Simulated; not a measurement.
# Cu₂O: phonon dispersion

Cuprite (Cu₂O) in the cubic space group Pn3̄m; a = 4.222 Å. The plot shows phonons computed with PBEsol by density-functional perturbation theory on 3 × 3 × 3 wavevectors, at the computed lattice constants. The density of states is smoothed a little.

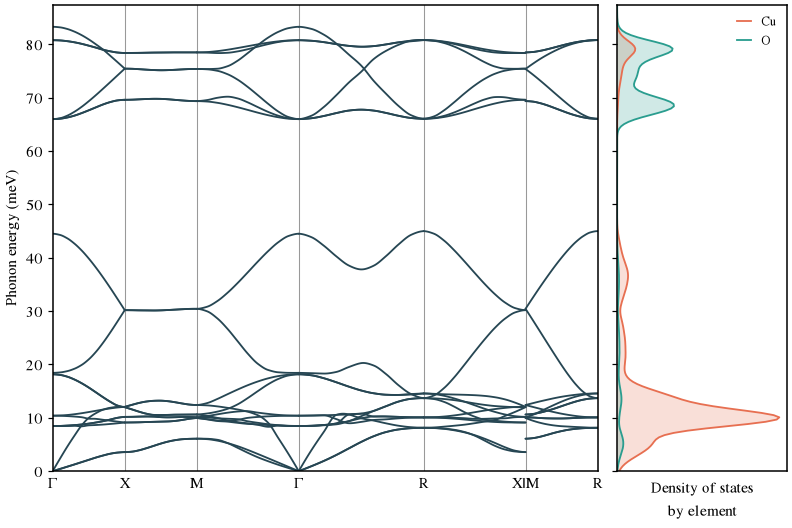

18 branches are drawn, three for each of the six atoms of the primitive cell. Between 45.0 and 66.0 meV there are no modes; this gap parts the lower 12 branches from the upper 6. Cu has most of the kinetic energy under the gap (about 95 %), O over it (about 85 %). With these modes the heat capacity at 300 K is 82 % of the Dulong–Petit value. The zero-point energy comes to 50 meV per atom. Close to Γ the long-range electric field of the longitudinal optical vibrations matters: towards X the highest mode starts at 83.3 meV, while without that field no zone-centre mode would lie above 80.8 meV.

Measured cost: 15 s on 1 × NVIDIA GB200 with 16 threads of Arm Neoverse V2, shared host (DFPT phonons, PBEsol, Cu2O, 6 atoms, k-mesh 9×9×9, cutoff 420 eV, q-mesh 3×3×3).
